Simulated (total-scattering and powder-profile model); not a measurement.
# Preferred orientation in the powder pattern of ScBiO₃

ScBiO₃, trigonal, space group R3c (No. 161), with a = 5.783 Å and c = 14.660 Å (computed by DFT). The lines were simulated for X-rays of 0.4592 Å, once for crystallites that point in all directions alike and once for a sample with a preferred orientation. Lines that stand closer than their width are drawn as one, and each pattern is scaled to its own strongest.

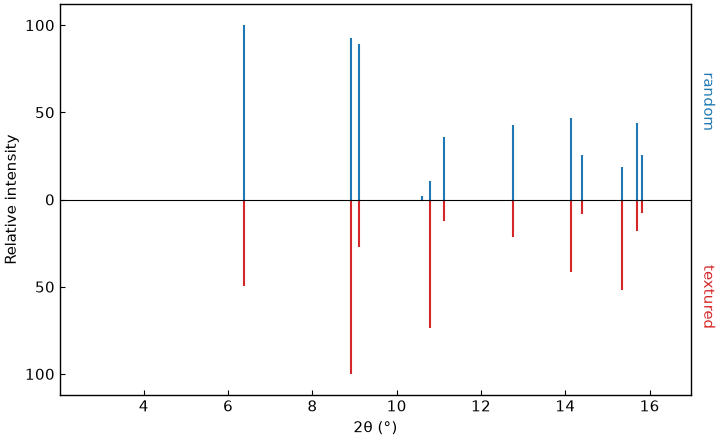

The clearest sign is the peak at 10.8°, (006): 11 % of the strongest in the random powder, 74 % in the textured one. The texture follows the March–Dollase function with parameter 0.5, under 1: crystallites lie mostly with (001) planes (on hexagonal axes) parallel to the sample's surface, as plates do, and reflections of planes near to them gain. Positions don't change, so such a pattern still fits the lattice but not the intensities that the structure alone would give. The run says nothing on whether this crystal structure is the stable one.
